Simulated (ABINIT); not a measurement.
## Rpa calculation, with input and output: SnTe (part 1 of 4)

- system: SnTe (F-43m, 2 atoms in the cell)
- method: Kohn-Sham DFT of a periodic cell, PBEsol, PseudoDojo NC SR PBEsol v0.4.1 standard, RPA, no spin polarisation (ABINIT 10.8.3)

The structure derives from a Materials Project entry.

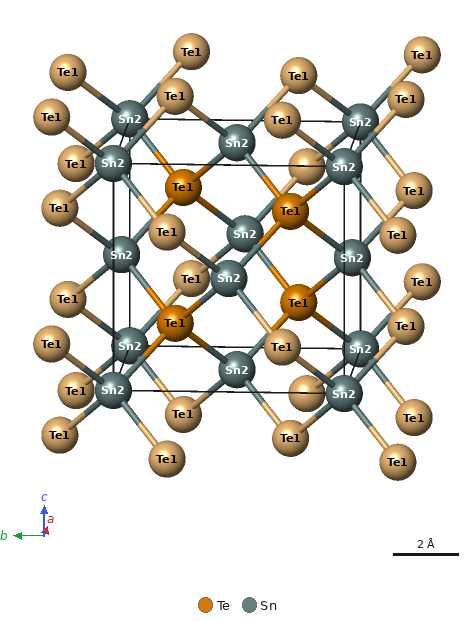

Figure 1. The structure (ball-and-stick view of the cell 4 times as large as that of the calculation, set on its symmetry axes, seen at an oblique angle; neighbours outside the cell are drawn fainter; atoms are numbered from 1 in the order of the input). An atom can appear more than once, as a periodic image.

The input
```
# Datasets
ndtset 5

# Pseudopotentials
pp_dirpath "./"
pseudos "Te.upf, Sn.upf"

# Structure
acell 9.6507021536 9.6507021536 9.6507021536
rprim
     0.0000000000     0.7071067812     0.7071067812
     0.7071067812     0.0000000000     0.7071067812
     0.7071067812     0.7071067812     0.0000000000
ntypat 2
znucl 52 50
natom 2
typat 1 2
xred
            1/4            1/4            1/4
            0.0            0.0            0.0

# Plane-wave basis
ecut 34.0

# k points
kptopt 1
ngkpt 4 4 4
nshiftk 1
shiftk 0.0 0.0 0.0
istwfk *1

# Exchange and correlation
ixc -116133

# Bands and occupations
occopt 1

# SCF cycle
nstep 80
diemac 6.0

# Output
iomode 3
prteig 0
prtebands 0

# Dataset 1: ground state
nband1 15
tolvrs1 1.0e-12
prtden1 1
prtwf1 0

# Dataset 2: empty bands at fixed density
iscf2 -2
getden2 1
nband2 176
nbdbuf2 16
tolwfr2 1.0e-12
nstep2 120
prtden2 0

# Dataset 3: screening
optdriver3 3
getwfk3 2
nband3 74
ecuteps3 3.3
ecutwfn3 20.0
inclvkb3 2
gwcalctyp3 1
gwrpacorr3 1
nfreqim3 6

# Dataset 4: screening
optdriver4 3
getwfk4 2
nband4 114
ecuteps4 4.4
ecutwfn4 20.0
inclvkb4 2
gwcalctyp4 1
gwrpacorr4 1
nfreqim4 6

# Dataset 5: screening
optdriver5 3
getwfk5 2
nband5 160
ecuteps5 5.5
ecutwfn5 20.0
inclvkb5 2
gwcalctyp5 1
gwrpacorr5 1
nfreqim5 6
```

Hardware: 4 threads of Arm Neoverse V1, 24 GiB of memory available, shared host.

Launch command:
```bash
mpirun --bind-to none -np 4 abinit run.abi > log 2>&1
```

What the program printed
```
.Version 10.8.3 of ABINIT
 DATASET    1 : space group F-4 3 m (#216); Bravais cF (face-center cubic)
================================================================================
 Values of the parameters that define the memory need for DATASET  1.
     intxc =       0    ionmov =       0      iscf =       7    lmnmax =       6
     lnmax =       6     mgfft =      54  mpssoang =       3    mqgrid =    3001
     natom =       2  nloc_mem =       1    nspden =       1   nspinor =       1
    nsppol =       1      nsym =      24    n1xccc =    2501    ntypat =       2
    occopt =       1   xclevel =       2
       mpw =        6062          nfft =      157464          nkpt =           8
================================================================================
================================================================================

 DATASET    2 : space group F-4 3 m (#216); Bravais cF (face-center cubic)
================================================================================
 Values of the parameters that define the memory need for DATASET  2.
     intxc =       0    ionmov =       0      iscf =      -2    lmnmax =       6
     lnmax =       6     mgfft =      54  mpssoang =       3    mqgrid =    3001
     natom =       2  nloc_mem =       1    nspden =       1   nspinor =       1
    nsppol =       1      nsym =      24    n1xccc =    2501    ntypat =       2
    occopt =       1   xclevel =       2
       mpw =        6062          nfft =      157464          nkpt =           8
================================================================================
================================================================================

 DATASET    3 : space group F-4 3 m (#216); Bravais cF (face-center cubic)
================================================================================
 Values of the parameters that define the memory need for DATASET  3.
     intxc =       0    ionmov =       0      iscf =       7    lmnmax =       6
     lnmax =       6     mgfft =      40  mpssoang =       3    mqgrid =    3001
     natom =       2  nloc_mem =       1    nspden =       1   nspinor =       1
    nsppol =       1      nsym =      24    n1xccc =    2501    ntypat =       2
    occopt =       1   xclevel =       2
       mpw =        2733          nfft =       64000          nkpt =           8
================================================================================
================================================================================

 DATASET    4 : space group F-4 3 m (#216); Bravais cF (face-center cubic)
================================================================================
 Values of the parameters that define the memory need for DATASET  4.
     intxc =       0    ionmov =       0      iscf =       7    lmnmax =       6
     lnmax =       6     mgfft =      40  mpssoang =       3    mqgrid =    3001
     natom =       2  nloc_mem =       1    nspden =       1   nspinor =       1
    nsppol =       1      nsym =      24    n1xccc =    2501    ntypat =       2
    occopt =       1   xclevel =       2
       mpw =        2733          nfft =       64000          nkpt =           8
================================================================================
================================================================================

 DATASET    5 : space group F-4 3 m (#216); Bravais cF (face-center cubic)
================================================================================
 Values of the parameters that define the memory need for DATASET  5.
     intxc =       0    ionmov =       0      iscf =       7    lmnmax =       6
     lnmax =       6     mgfft =      40  mpssoang =       3    mqgrid =    3001
     natom =       2  nloc_mem =       1    nspden =       1   nspinor =       1
    nsppol =       1      nsym =      24    n1xccc =    2501    ntypat =       2
    occopt =       1   xclevel =       2
       mpw =        2733          nfft =       64000          nkpt =           8
================================================================================
================================================================================

--------------------------------------------------------------------------------
------------- Echo of variables that govern the present computation ------------
--------------------------------------------------------------------------------
 -outvars: echo values of preprocessed input variables --------
            acell      9.6507021536E+00  9.6507021536E+00  9.6507021536E+00 Bohr
              amu      1.27600000E+02  1.18710000E+02
           diemac      6.00000000E+00
             ecut1     3.40000000E+01 Hartree
             ecut2     3.40000000E+01 Hartree
             ecut3     2.00000000E+01 Hartree
             ecut4     2.00000000E+01 Hartree
             ecut5     2.00000000E+01 Hartree
          ecuteps1     0.00000000E+00 Hartree
          ecuteps2     0.00000000E+00 Hartree
          ecuteps3     3.30000000E+00 Hartree
          ecuteps4     4.40000000E+00 Hartree
          ecuteps5     5.50000000E+00 Hartree
          ecutwfn1     0.00000000E+00 Hartree
          ecutwfn2     0.00000000E+00 Hartree
          ecutwfn3     2.00000000E+01 Hartree
          ecutwfn4     2.00000000E+01 Hartree
          ecutwfn5     2.00000000E+01 Hartree
           getden1          0
           getden2          1
           getden3          0
           getden4          0
           getden5          0
           getwfk1          0
           getwfk2          0
           getwfk3          2
           getwfk4          2
           getwfk5          2
        gwcalctyp1          0
        gwcalctyp2          0
        gwcalctyp3          1
        gwcalctyp4          1
        gwcalctyp5          1
        gwrpacorr1          0
        gwrpacorr2          0
        gwrpacorr3          1
        gwrpacorr4          1
        gwrpacorr5          1
             iscf1          7
             iscf2         -2
             iscf3          7
             iscf4          7
             iscf5          7
              ixc     -116133
           jdtset        1    2    3    4    5
         kptrlatt        4    0    0      0    4    0      0    0    4
          kptrlen      3.86028086E+01
            natom           2
            nband1         15
            nband2        176
            nband3         74
            nband4        114
            nband5        160
           nbdbuf1          0
           nbdbuf2         16
           nbdbuf3          0
           nbdbuf4          0
           nbdbuf5          0
           ndtset           5
          nfreqim1         -1
          nfreqim2         -1
          nfreqim3          6
          nfreqim4          6
          nfreqim5          6
            ngfft1         54      54      54
            ngfft2         54      54      54
            ngfft3         40      40      40
            ngfft4         40      40      40
            ngfft5         40      40      40
             nkpt           8
           npweps1          0
           npweps2          0
           npweps3        169
           npweps4        283
           npweps5        387
            nstep1         80
            nstep2        120
            nstep3         80
            nstep4         80
            nstep5         80
             nsym          24
           ntypat           2
        optdriver1          0
        optdriver2          0
        optdriver3          3
        optdriver4          3
        optdriver5          3
           prtden1          1
           prtden2          0
           prtden3          1
           prtden4          1
           prtden5          1
        prtebands           0
           prteig           0
            prtwf1          0
            prtwf2          1
            prtwf3          1
            prtwf4          1
            prtwf5          1
            rprim      0.0000000000E+00  7.0710678120E-01  7.0710678120E-01
                       7.0710678120E-01  0.0000000000E+00  7.0710678120E-01
                       7.0710678120E-01  7.0710678120E-01  0.0000000000E+00
          spgroup         216
           tolvrs1     1.00000000E-12
           tolvrs2     0.00000000E+00
           tolvrs3     0.00000000E+00
           tolvrs4     0.00000000E+00
           tolvrs5     0.00000000E+00
           tolwfr1     0.00000000E+00
           tolwfr2     1.00000000E-12
           tolwfr3     0.00000000E+00
           tolwfr4     0.00000000E+00
           tolwfr5     0.00000000E+00
            typat      1  2
           xangst      1.8055729988E+00  1.8055729988E+00  1.8055729988E+00
                       0.0000000000E+00  0.0000000000E+00  0.0000000000E+00
            xcart      3.4120384681E+00  3.4120384681E+00  3.4120384681E+00
                       0.0000000000E+00  0.0000000000E+00  0.0000000000E+00
             xred      2.5000000000E-01  2.5000000000E-01  2.5000000000E-01
                       0.0000000000E+00  0.0000000000E+00  0.0000000000E+00
            znucl       52.00000   50.00000

================================================================================

 chkinp: Checking input parameters for consistency, jdtset=   1.

 chkinp: Checking input parameters for consistency, jdtset=   2.

 chkinp: Checking input parameters for consistency, jdtset=   3.

 chkinp: Checking input parameters for consistency, jdtset=   4.

 chkinp: Checking input parameters for consistency, jdtset=   5.

================================================================================
== DATASET  1 ==================================================================

--- !DatasetInfo
iteration_state: {dtset: 1, }
dimensions: {natom: 2, nkpt: 8, mband: 15, nsppol: 1, nspinor: 1, nspden: 1, mpw: 6062, }
cutoff_energies: {ecut:  34.0, pawecutdg:  -1.0, }
electrons: {nelect:   3.00000000E+01, charge:   0.00000000E+00, occopt:   1.00000000E+00, tsmear:   1.00000000E-02, }
meta: {optdriver: 0, ionmov: 0, optcell: 0, iscf: 7, paral_kgb: 0, }
...

 Real(R)+Recip(G) space primitive vectors, cartesian coordinates (Bohr,Bohr^-1):
 R(1)=  0.0000000  6.8240769  6.8240769  G(1)= -0.0732700  0.0732700  0.0732700
 R(2)=  6.8240769  0.0000000  6.8240769  G(2)=  0.0732700 -0.0732700  0.0732700
 R(3)=  6.8240769  6.8240769  0.0000000  G(3)=  0.0732700  0.0732700 -0.0732700
 Unit cell volume ucvol=  6.3556758E+02 bohr^3
 Angles (23,13,12)=  6.00000000E+01  6.00000000E+01  6.00000000E+01 degrees

 getcut: wavevector=  0.0000  0.0000  0.0000  ngfft=  54  54  54
         ecut(hartree)=     34.000   => boxcut(ratio)=   2.13245

--- Pseudopotential description ------------------------------------------------
- pspini: atom type   1  psp file is ./Te.upf
  52.00000  16.00000  180301                  znucl, zion, pspdat
12 -116133 2 -1 1294                          pspcod,pspxc,lmax,lloc,mmax
     nproj     2     2     2

- pspini: atom type   2  psp file is ./Sn.upf
  50.00000  14.00000  180301                  znucl, zion, pspdat
12 -116133 2 -1 1628                          pspcod,pspxc,lmax,lloc,mmax
     nproj     2     2     2

   2.07817961E+03                                ecore*ucvol(ha*bohr**3)
--------------------------------------------------------------------------------

================================================================================

--- !BeginCycle
iteration_state: {dtset: 1, }
solver: {iscf: 7, nstep: 80, nline: 4, wfoptalg: 0, }
tolerances: {tolvrs: 1.00E-12, }
...

     iter   Etot(hartree)      deltaE(h)  residm     vres2
 ETOT  1  -180.06619341465    -1.801E+02 6.040E-01 2.453E+03
 ETOT  2  -182.88768117569    -2.821E+00 1.067E-02 3.850E+03
 ETOT  3  -183.24947646823    -3.618E-01 1.607E-02 4.848E+02
 ETOT  4  -183.26707141396    -1.759E-02 5.260E-05 3.513E+02
 ETOT  5  -183.29025772735    -2.319E-02 4.315E-05 1.297E+02
 ETOT  6  -183.29950585092    -9.248E-03 2.394E-05 3.972E+01
 ETOT  7  -183.30306403934    -3.558E-03 1.248E-05 4.948E+00
 ETOT  8  -183.30354572059    -4.817E-04 2.968E-06 2.537E-01
 ETOT  9  -183.30357241280    -2.669E-05 2.127E-07 1.682E-03
 ETOT 10  -183.30357258788    -1.751E-07 5.946E-09 1.065E-05
 ETOT 11  -183.30357258858    -7.077E-10 2.165E-10 1.372E-06
 ETOT 12  -183.30357258870    -1.181E-10 5.086E-11 1.552E-07
 ETOT 13  -183.30357258871    -4.945E-12 2.191E-12 9.639E-09
 ETOT 14  -183.30357258871    -3.837E-12 8.310E-13 2.834E-10
 ETOT 15  -183.30357258873    -1.856E-11 6.706E-14 6.384E-12
 ETOT 16  -183.30357258871     2.103E-11 2.461E-14 1.604E-13

 At SCF step   16       vres2   =  1.60E-13 < tolvrs=  1.00E-12 =>converged.

 Cartesian components of stress tensor (hartree/bohr^3)
  sigma(1 1)=  5.84566667E-05  sigma(3 2)=  0.00000000E+00
  sigma(2 2)=  5.84566667E-05  sigma(3 1)=  0.00000000E+00
  sigma(3 3)=  5.84566667E-05  sigma(2 1)=  0.00000000E+00

--- !ResultsGS
iteration_state: {dtset: 1, }
comment   : Summary of ground state results
lattice_vectors:
- [  0.0000000,   6.8240769,   6.8240769, ]
- [  6.8240769,   0.0000000,   6.8240769, ]
- [  6.8240769,   6.8240769,   0.0000000, ]
lattice_lengths: [   9.65070,    9.65070,    9.65070, ]
lattice_angles: [ 60.000,  60.000,  60.000, ] # degrees, (23, 13, 12)
lattice_volume:   6.3556758E+02
convergence: {deltae:  2.103E-11, res2:  1.604E-13, residm:  2.461E-14, diffor: null, }
etotal    :  -1.83303573E+02
entropy   :   0.00000000E+00
fermie    :   7.69417379E-02
cartesian_stress_tensor: # hartree/bohr^3
- [  5.84566667E-05,   0.00000000E+00,   0.00000000E+00, ]
- [  0.00000000E+00,   5.84566667E-05,   0.00000000E+00, ]
- [  0.00000000E+00,   0.00000000E+00,   5.84566667E-05, ]
pressure_GPa:  -1.7199E+00
xred      :
- [  2.5000E-01,   2.5000E-01,   2.5000E-01, Te]
- [  0.0000E+00,   0.0000E+00,   0.0000E+00, Sn]
cartesian_forces: # hartree/bohr
- [ -0.00000000E+00,  -0.00000000E+00,  -0.00000000E+00, ]
- [ -0.00000000E+00,  -0.00000000E+00,  -0.00000000E+00, ]
force_length_stats: {min:   0.00000000E+00, max:   0.00000000E+00, mean:   0.00000000E+00, }
...

 Integrated electronic density in atomic spheres:
```

Time and hardware: the ABINIT run behind this (2 atoms in its input) took 7.6 min of wall time on 4 MPI ranks of Arm Neoverse V1. The machine was shared with other jobs.
